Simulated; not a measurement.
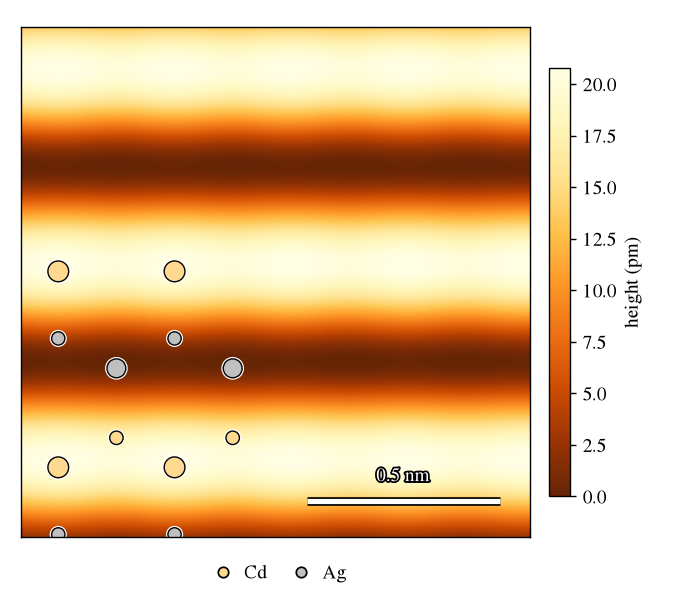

Constant-current image at a set point of 2.0 × 10⁻⁶ e/Å³ of CdAg(012) (R-3m bulk, the cell from a database of computed structures, not from a measurement, 5 atomic planes (those closer than 0.6 Å count as one), 10 Å, CdAg-terminated), sample bias +0.50 V. The atoms seen from above are drawn over one corner (deeper ones smaller).

Model: Tersoff–Hamann, s-wave tip, no tip–sample forces. Bias windows are sharp sums over the levels of the k mesh.

All numbers here come from an electronic-structure code, DFT PBE, scalar-relativistic, plane waves, PAW. Cutoff 420 eV, 19 × 12 k-points, Gaussian smearing 0.1 eV, dipole correction. The slab is a cut without reconstruction beyond its cell, at the source's lattice constants, with its lower half held fixed and the rest relaxed. No spin polarisation. The run couldn't confirm all of its levels under its output density. The run warns that the functional's potential is rough in the thin density of the vacuum, where the tip is; weak contrasts and barriers may feel it.

```
CELL_PARAMETERS angstrom
3.02141 0.00000 0.00000
0.00000 5.09154 0.00000
0.00000 0.00000 29.83302
ATOMIC_POSITIONS crystal
Cd 0.00000 0.32393 0.33520
Ag 0.50000 0.82393 0.33520
Cd 0.50000 0.14786 0.41760
Ag 0.00000 0.64786 0.41760
Cd 0.00000 0.96286 0.50271
Ag 0.50000 0.46609 0.50180
Cd 0.50000 0.78177 0.58954
Ag 0.00000 0.28894 0.58496
Cd 0.00000 0.63119 0.68198
Ag 0.50000 0.13646 0.66814
```

The last single point, restarted from the relaxation's density, took 9.2 min on 2 threads of Intel(R) Xeon(R) Processor @ 2.50GHz (Skylake/Cascade Lake) (shared host), peak memory 2.6 GiB.

Which atoms or sites appear bright, which dark, and how strong is the contrast?

The brightest spots lie over the top Cd atoms; the darkest points are over the Ag atoms 0.4 Å below the top plane. The corrugation is 21 pm at a mean tip height of 5.0 Å.
